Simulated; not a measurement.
# Where the states of a SnSb(001) film live

A film of SnSb (space group R3̄m) with (001) faces that both end in Sn, which leaves the slab with another make-up than the crystal, 11 atomic planes thick (a = 4.307 Å in the plane). Left: states weighed by their share in the top layers of the slab and the vacuum above. Right: by their share in a slice in the middle. Computed with PBEsol (a plane-wave cutoff of 420 eV and 12 × 12 × 1 k-points). Zero is the Fermi level.

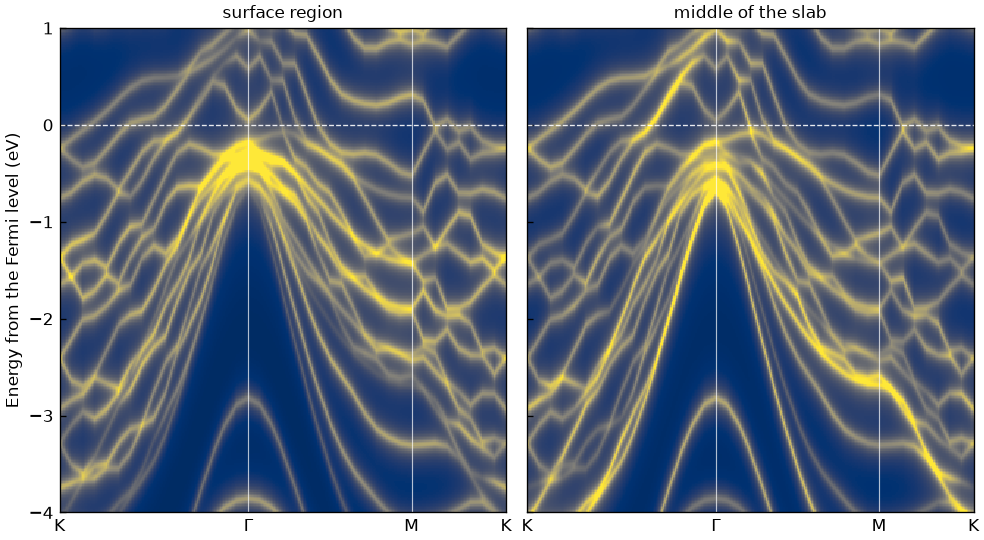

## Read from the plot

1. Which states would you call surface states, and how can you tell?
2. Why are there so many separate lines?

## Answers

1. Those with their weight in the outer layers and next to none in the middle, such as the level at −0.30 eV at Γ.
2. The slab is 11 atomic planes thick, so each bulk band appears as a bundle of standing waves across the film.

Levels at the labelled points that keep to the outer layers:

| point | energy (eV) | weight in the two outer regions (%) | weight in the middle region (%) |
| --- | --- | --- | --- |
| Γ | −0.30 | 75 | 5 |

For comparison, half of all levels shown have more than 39 % of their weight in the outer regions and more than 24 % in the middle one. In a film of 11 planes other surface states can reach the middle too and so miss this list.

For this picture levels are drawn 100 meV wide (full width at half height), and joined by number between the computed points, so a crossing can look like a narrow gap; bright means much weight. Each panel has its own colour scale. The run has no spin–orbit coupling, which matters for Sb and Sn.

Cost of the run (SCF, states at listed k-points and DOS, PBEsol, Sn6Sb5, 11 atoms, k-mesh 12×12×1, cutoff 420 eV): 42 s of wall time on 4 threads of Arm Neoverse V2, shared host.
